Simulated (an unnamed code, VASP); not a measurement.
**Mn3Si in two plane-wave programs**

Wanted: the spread between two codes on one cell, functional and k mesh. The cell comes out of the VASP series on this material, whose earlier steps may have relaxed, scaled or displaced it; both programs get it as it stands.

Method: plane waves, with VASP 6.6.1 beside it; relaxation of cell and atoms at LDA, in the unnamed code.

## Step 1: Set-up

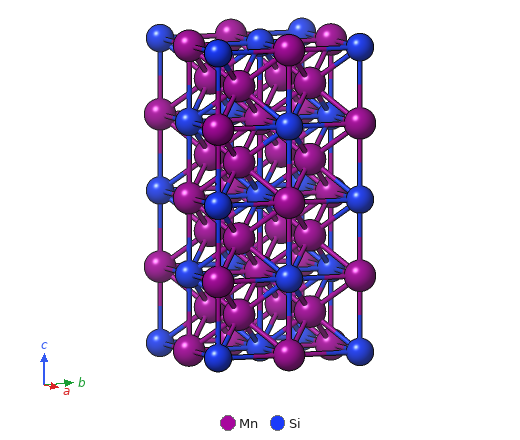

The starting structure, seen slightly off an axis (manganese purple, silicon blue). 1×1×2 cells are drawn. This picture shows the conventional cell, with its axes. Some periodic images of atoms are drawn too.

Structure file:

```cif
data_structure
_symmetry_space_group_name_H-M 'P 1'
_symmetry_Int_Tables_number 1
_cell_length_a 3.8664
_cell_length_b 3.8664
_cell_length_c 3.8664
_cell_angle_alpha 60.000
_cell_angle_beta 60.000
_cell_angle_gamma 60.000
_cell_volume 40.87
loop_
_atom_site_label
_atom_site_type_symbol
_atom_site_fract_x
_atom_site_fract_y
_atom_site_fract_z
_atom_site_occupancy
Mn1 Mn 0.75000 0.75000 0.75000 1
Mn2 Mn 0.25000 0.25000 0.25000 1
Mn3 Mn 0.50000 0.50000 0.50000 1
Si4 Si 0.00000 0.00000 0.00000 1
```

## Step 2: unnamed code: relaxation of cell and atoms, LDA

The unnamed code runs on its default PAW (the set named soft_2) files.

The relaxed volume is the usual yardstick between codes: its relative difference is about their pressure difference at one cell divided by the bulk modulus.

Contents of input.yaml:

```yaml
crystal:
  lattice:
    - [0.0, 2.7339423081, 2.7339423081]
    - [2.7339423081, 0.0, 2.7339423081]
    - [2.7339423081, 2.7339423081, 0.0]
  atoms:
    - { symbol: Mn, position: [0.75, 0.75, 0.75], spin: 4.0 }
    - { symbol: Mn, position: [0.25, 0.25, 0.25], spin: -4.0 }
    - { symbol: Mn, position: [0.5, 0.5, 0.5], spin: 4.0 }
    - { symbol: Si, position: [0.0, 0.0, 0.0] }
hamiltonian:
  xc: lda
  pseudopotentials: { kind: paw }
magnetization:
  spin_polarized: true
kpoints:
  mp_grid: { grid: [12, 12, 12] }
scf:
  occupations: { method: methfessel_paxton, width: 0.15 }
relax:
  f_tol: 0.01
  max_steps: 60
  cell: { stress_tol: 0.05 }
output:
  forces: true
  stress: true
  write_density: true
  write_potential: true
  elf: true
  volumetric_format: npy
```

Command:

```sh
dft run input.yaml --threads 4 --pin off --max-ram 9216MiB --backend cpu --events-out ev --progress --plain --runs-dir out
```

Numbers of over 12 decimals in the logs are rounded to 6 here.

Log:

```text
Engine: dft, aarch64-unknown-linux-gnu
Pseudopotentials: kind: paw
Pseudopotential: Mn, paw, valence charge 15, recommended cutoff 420 eV (normal), Mn.paw
Pseudopotential: Si, paw, valence charge 4, recommended cutoff 420 eV (normal), Si.paw
Functional definition: SPW92
  exchange = slater_x
  correlation = pw_c
Crystal: 4 atoms, lattice volume = 40.869 Å³
Basis set: ecut = 420 eV, 821 PW (Γ)
Bands: 37, of which v1, the nominal top of the filled ones, is band 25 counted from 1 (24 counted from 0)
Symmetry: 24 space group operations
Space group: F-43m (ITA 216), of the structure as read, at distance tolerance 3.4e-5 Å
Magnetic group: BNS 216.74 (UNI 1576), of the structure as read, at distance tolerance 3.4e-5 Å
k-points: 72 of 1728 (time reversal used)
Non-local potential: Mn, projectors of the file, l = 0: 3, l = 1: 2, l = 2: 3, l = 3: 1
Non-local potential: Si, projectors of the file, l = 0: 2, l = 1: 2, l = 2: 2
PAW form: soft (Blöchl's): semilocal exchange-correlation on the pseudo side does not see the compensation charge
PAW frozen core: Mn, regenerated for the run's functional, and the local potential with it (the file was generated under x = pbe(κ = 0.804, μ = 0.219515), c = pbe(β = 0.066725))
PAW frozen core: Si, regenerated for the run's functional, and the local potential with it (the file was generated under x = pbe(κ = 0.804, μ = 0.219515), c = pbe(β = 0.066725))
PAW one-centre angular grid: Mn, 590 points (default); XC on 64 Gauss nodes
PAW one-centre angular grid: Si, 110 points (default); XC on 64 Gauss nodes
Initial density: superposition of atomic densities (chi_scale 0.1, normalization cell)
Starting moments: Σ|m| = 12 μB on 3 of 4 sites
Initial wavefunctions: pseudopotential atomic-orbital guess
Functional: x = slater, c = lda
SCF iter   1: F=—  HF=-12126.493585 eV  |F-HF|=—  |Δ(HF+E_count)|=         —  Δρ=1.21e-1 (↑1.21e-1 ↓1.18e-1)  dr2=4.63e0  dr2_m=3.97e0  M=2.982 μB ∫|m|=8.552 μB  β_m=0.30  ethr=3.10e-3  ⟨swp⟩=5.2  Hψ=19674  notcnv=0  defer=9
Mixer restart at iter 1: flushing history
preconditioner: auto → Kerker (q_TF=auto, 2.812 Å⁻¹)  [metal: Δε(μ)=0.003 eV  Ē_g=9.493 eV  σ=0.150 eV  W_gap=0.01  n_scr=14 (ndim 8)  ℏωp=29.0 eV  f_vac=0.000  D(μ)=4.15/eV (n_scr^D=58)]
spin=Collinear: Kerker preconditioning applied to the charge; magnetization (m = ρ↑ − ρ↓) channel mixes plain (no charge-response kernel on spin).
SCF iter   2: F=—  HF=-12126.364943 eV  |F-HF|=—  |Δ(HF+E_count)|=   1.29e-1  Δρ=7.74e-2 (↑7.60e-2 ↓7.74e-2)  dr2=5.46e-1  dr2_m=2.04e0  M=2.935 μB ∫|m|=8.357 μB  β_m=0.50  ethr=3.10e-3  ⟨swp⟩=3.4  Hψ=10055  notcnv=0  defer=785
SCF iter   3: F=—  HF=-12130.690757 eV  |F-HF|=—  |Δ(HF+E_count)|=    4.33e0  Δρ=5.87e-2 (↑5.65e-2 ↓5.87e-2)  dr2=1.56e-1  dr2_m=1.22e0  M=2.691 μB ∫|m|=7.227 μB  β_m=0.75  ethr=1.12e-3  ⟨swp⟩=2.9  Hψ=7777  notcnv=0  defer=785
SCF iter   4: F=—  HF=-12134.713132 eV  |F-HF|=—  |Δ(HF+E_count)|=         —  Δρ=1.47e-1 (↑1.47e-1 ↓1.26e-1)  dr2=3.65e-1  dr2_m=6.91e0  M=1.400 μB ∫|m|=2.567 μB  β_m=0.75  ethr=3.18e-4  ⟨swp⟩=2.8  Hψ=10060  notcnv=0  defer=795
Mixer restart at iter 4: flushing history
SCF iter   5: F=—  HF=-12134.088080 eV  |F-HF|=—  |Δ(HF+E_count)|=   6.25e-1  Δρ=5.40e-2 (↑5.08e-2 ↓5.40e-2)  dr2=1.19e-1  dr2_m=9.87e-1  M=1.513 μB ∫|m|=2.280 μB  β_m=0.88  ethr=3.18e-4  ⟨swp⟩=3.0  Hψ=10800  notcnv=0  defer=802
SCF iter   6: F=—  HF=-12134.220470 eV  |F-HF|=—  |Δ(HF+E_count)|=   1.32e-1  Δρ=5.92e-2 (↑5.92e-2 ↓1.17e-2)  dr2=9.75e-1  dr2_m=3.80e-1  M=1.223 μB ∫|m|=1.560 μB  β_m=0.67  ethr=2.43e-4  ⟨swp⟩=3.0  Hψ=11691  notcnv=0  defer=797
SCF iter   7: F=—  HF=-12133.944016 eV  |F-HF|=—  |Δ(HF+E_count)|=   2.76e-1  Δρ=4.72e-3 (↑4.23e-3 ↓4.72e-3)  dr2=7.25e-3  dr2_m=4.77e-3  M=1.434 μB ∫|m|=1.903 μB  β_m=0.84  ethr=2.43e-4  ⟨swp⟩=3.0  Hψ=10759  notcnv=0  defer=801
SCF iter   8: F=—  HF=-12133.944658 eV  |F-HF|=—  |Δ(HF+E_count)|=   6.42e-4  Δρ=2.75e-3 (↑2.75e-3 ↓1.37e-3)  dr2=3.07e-3  dr2_m=6.61e-4  M=1.430 μB ∫|m|=1.898 μB  β_m=0.82  ethr=1.48e-5  ⟨swp⟩=2.2  Hψ=9689  notcnv=0  defer=807
SCF iter   9: F=—  HF=-12133.944299 eV  |F-HF|=—  |Δ(HF+E_count)|=   3.58e-4  Δρ=1.73e-3 (↑1.73e-3 ↓7.58e-4)  dr2=2.14e-3  dr2_m=2.00e-4  M=1.436 μB ∫|m|=1.890 μB  β_m=0.91  ethr=6.26e-6  ⟨swp⟩=2.5  Hψ=7757  notcnv=0  defer=802
SCF iter  10: F=—  HF=-12133.944258 eV  |F-HF|=—  |Δ(HF+E_count)|=   4.10e-5  Δρ=4.85e-4 (↑4.85e-4 ↓2.68e-4)  dr2=4.89e-5  dr2_m=3.76e-5  M=1.428 μB ∫|m|=1.878 μB  β_m=0.96  ethr=4.38e-6  ⟨swp⟩=2.2  Hψ=6619  notcnv=0  defer=806
SCF iter  11: F=—  HF=-12133.944264 eV  |F-HF|=—  |Δ(HF+E_count)|=   6.28e-6  Δρ=1.99e-4 (↑1.99e-4 ↓8.68e-5)  dr2=2.66e-5  dr2_m=1.69e-6  M=1.429 μB ∫|m|=1.879 μB  β_m=0.98  ethr=9.99e-8  ⟨swp⟩=2.0  Hψ=7379  notcnv=0  defer=806
SCF iter  12: F=—  HF=-12133.915099 eV  |F-HF|=—  |Δ(HF+E_count)|=         —  Δρ=8.54e-4 (↑8.54e-4 ↓8.07e-4)  dr2=8.28e-4  dr2_m=6.37e-5  M=1.421 μB ∫|m|=1.886 μB  β_m=0.98  ethr=5.42e-8  ⟨swp⟩=2.3  Hψ=7025  notcnv=0  defer=804
Mixer restart at iter 12: flushing history
iteration 12: the input's own smearing fills from here on; a Gaussian of 0.15 eV has filled iterations ahead of it
[...]
SCF iter  24: F=-12133.915102 eV  HF=-12133.915102 eV  |F-HF|=8.14e-8  |Δ(HF+E_count)|=   1.27e-8  S|Δr|=    0.00e0  Δρ=8.10e-6 (↑8.10e-6 ↓6.15e-6)  dr2=8.60e-8  dr2_m=1.81e-9  M=1.396 μB ∫|m|=1.944 μB  ethr=2.04e-10  ⟨swp⟩=6.1  Hψ=26611  notcnv=0
SCF 1 converged in 24 iterations: F = -12133.915102 eV  dr2 = 8.60e-8
  greatest PAW one-centre occupation: 1.001 electrons in one spin orbital (limit 2), on the Mn atom at site 2 (counted from 0), in its partial waves of l = 1
relax step   1: F+E_penalty+E_count = -12133.91510161 eV  Δ(F+E_penalty+E_count) = +0.000e0 eV  max|allowed force component| = 9.020e-17 eV/Å  Δτ_max = 0.0000 Å  P = +3.744 GPa  Ω = 40.869 Å³  (24 SCF iters, dr2 threshold 1.00e-7 eV, accepted)
[...]
relax step   2: F+E_penalty+E_count = -12133.92017661 eV  Δ(F+E_penalty+E_count) = -5.075e-3 eV  max|allowed force component| = 7.864e-17 eV/Å  Δτ_max = 0.0000 Å  P = +1.646 GPa  Ω = 41.182 Å³  energy of the carried Pulay correction = -1.617e-4 eV  (16 SCF iters, dr2 threshold 4.00e-7 eV, accepted)
[...]
relax step   3: F+E_penalty+E_count = -12133.92135528 eV  Δ(F+E_penalty+E_count) = -1.179e-3 eV  max|allowed force component| = 1.110e-16 eV/Å  Δτ_max = 0.0000 Å  P = +0.050 GPa  Ω = 41.430 Å³  energy of the carried Pulay correction = -2.894e-4 eV  (15 SCF iters, dr2 threshold 4.00e-7 eV, accepted)
[...]
relax step   4: F+E_penalty+E_count = -12133.92164873 eV  Δ(F+E_penalty+E_count) = -2.934e-4 eV  max|allowed force component| = 1.064e-16 eV/Å  Δτ_max = 0.0000 Å  P = +0.065 GPa  Ω = 41.430 Å³  stress off target by 6.47e-2 GPa  SCF on the basis re-selected at this cell (its energy is not comparable with the rows above)  (14 SCF iters)
[...]
relax step   5: F+E_penalty+E_count = -12133.92164564 eV  Δ(F+E_penalty+E_count) = +3.083e-6 eV  max|allowed force component| = 1.041e-16 eV/Å  Δτ_max = 0.0000 Å  P = +0.001 GPa  Ω = 41.440 Å³  energy of the carried Pulay correction = -5.162e-6 eV  (10 SCF iters, dr2 threshold 1.05e-8 eV, accepted)
[...]
relax step   6: F+E_penalty+E_count = -12133.92165190 eV  Δ(F+E_penalty+E_count) = -6.255e-6 eV  max|allowed force component| = 1.041e-16 eV/Å  Δτ_max = 0.0000 Å  P = +0.001 GPa  Ω = 41.440 Å³  stress off target by 1.15e-3 GPa  SCF on the basis re-selected at this cell (its energy is not comparable with the rows above)  (10 SCF iters)
basis re-selected at this cell: Δ(F+E_penalty+E_count) = -6.255e-6 eV, ΔP = +0.000 GPa vs the last step (what re-selecting the basis moved, of the pressure what is left beyond the Pulay correction that the steps carried, after the strain that the cell walked since its last selection, with what the two solves' SCF thresholds leave and, on support functions, any second-order correction that the steps lacked; it is no m [...]
SCF converged after 10 iterations
Stability not checked: this state was not tested for a lower state beside it, because cold or Methfessel-Paxton smearing, or corrected tetrahedra, fill the levels in a way that the test cannot read (fill_not_monotonic; see scf.lower_state_search)
Magnetization: 1.3267 μB (25.1633 up, 23.8367 down)
Absolute magnetization: 2.1972 μB (∫|ρ↑−ρ↓|, with the PAW one-centre terms)
Spin contamination: 0.3363 ħ² per cell (⟨S²⟩ above its minimum at these occupations)
Per-site moments (μB) at R_I (Å): [(-0.199782, 0.981188), (-0.199780, 0.981188), (1.647708, 0.981188), (0.019105, 0.981188)]
Free energy (F): -12133.921652 eV
Harris-Foulkes:  -12133.921652 eV  (|F-HF|=9.09e-12)
Internal energy: -12133.916502 eV  (E = F + TS)
E sigma→0 (E₀):  -12133.920364 eV
Entropy (-TS):   -0.005150 eV (-1.288 meV/atom)
Fermi energy:    19.419983 eV
--- Per-component energies (eV) ---
  E_band       = -452.265991
  E_kinetic    = 982.318611
  E_local      = -5386.893434  (includes V_loc(G=0)·N_el)
  E_nonlocal   = 753.499458
  E_hartree    = 2293.963305
  E_xc         = -405.596494
  E_vxc        = -498.819853  (∫ρ·V_xc dr)
  E_paw        = -4207.700927  (= ΣΔE_a)
  E_vpaw       = -890.297310  (= ΣTr[D̂ρ^β])
  E_aug_tail   = -0.000026  (compensation charges beyond the density's cutoff)
  E_ewald      = -6164.743185
  E_core_change = 1.236190  (= ΣΔE_core)
  E_smearing   = -0.005150  (= −TS)
  E_closure    = -0.000000  (closes the sum)
  Σ components = -12133.921652   (vs F -12133.921652, Δ=0.00e0)
--- Forces (eV/Å), atoms counted from 1 ---
  atom   1  Mn    -0.00000000     0.00000000     0.00000000
  atom   2  Mn     0.00000000    -0.00000000    -0.00000000
  atom   3  Mn     0.00000000    -0.00000000     0.00000000
  atom   4  Si    -0.00000000    -0.00000000     0.00000000
  max |Σ_I F_I| component: 9.25e-18 eV/Å
--- Stress (GPa, compression-positive) ---
        0.001145       0.000000       0.000000
        0.000000       0.001145       0.000000
        0.000000       0.000000       0.001145
  P = ⅓ Tr σ = 0.0011 GPa (0.011 kbar)
--- Band table (eV; the first three rows and the last of 144) ---
  k-point 0 ↑: bands = [... 21 lower, 19.5668, 19.5668, 19.9620, 19.9620, 19.9620, 20.7278, 20.7278, 24.1139, ... 8 higher]
  k-point 1 ↑: bands = [... 21 lower, 19.5477, 19.5477, 19.8075, 19.8683, 19.8683, 20.7201, 20.7201, 23.9716, ... 8 higher]
  k-point 2 ↑: bands = [... 21 lower, 19.4582, 19.4582, 19.4950, 19.6716, 19.6716, 20.6642, 20.6642, 23.4775, ... 8 higher]
  k-point 71 ↓: bands = [... 21 lower, 17.9845, 18.6998, 19.0061, 20.2949, 20.3152, 20.3152, 20.3908, 21.0173, ... 8 higher]
--- Relaxed structure (4 steps of the walk, 4 accepted, 2 SCFs on fresh bases) ---
  F+E_penalty+E_count = -12133.92165190 eV   max|allowed force component| = 1.041e-16 eV/Å   (the final SCF, on the basis selected at the relaxed cell)
  cell:  # Å, volume = 41.4402 Å³
    - [0, 2.746613, 2.746613]
    - [2.746613, 0, 2.746613]
    - [2.746613, 2.746613, 0]
  atoms:
    - { symbol: Mn, position: [0.75, 0.75, 0.75] }
    - { symbol: Mn, position: [0.250000, 0.250000, 0.250000] }
    - { symbol: Mn, position: [0.500000, 0.500000, 0.500000] }
    - { symbol: Si, position: [0, 0, 0] }
```

It took 50 s on 4 threads of Arm Neoverse V2, shared host; peak memory 0.56 GiB.

(Continued in part 2 of 2.)

[Lines on the potential files, build, host, timing and source positions are cut from VASP's logs without a mark.]

[Logs are printed without paths, hosts, clocks, repeated set-up lines and the standing remarks that a program may print on its own settings, such as how far it seeks lower states.]

[Hosts, paths, dates, database ids (printed as entryN), source tags and the programs' standing remarks are cut or masked in the printed files.]
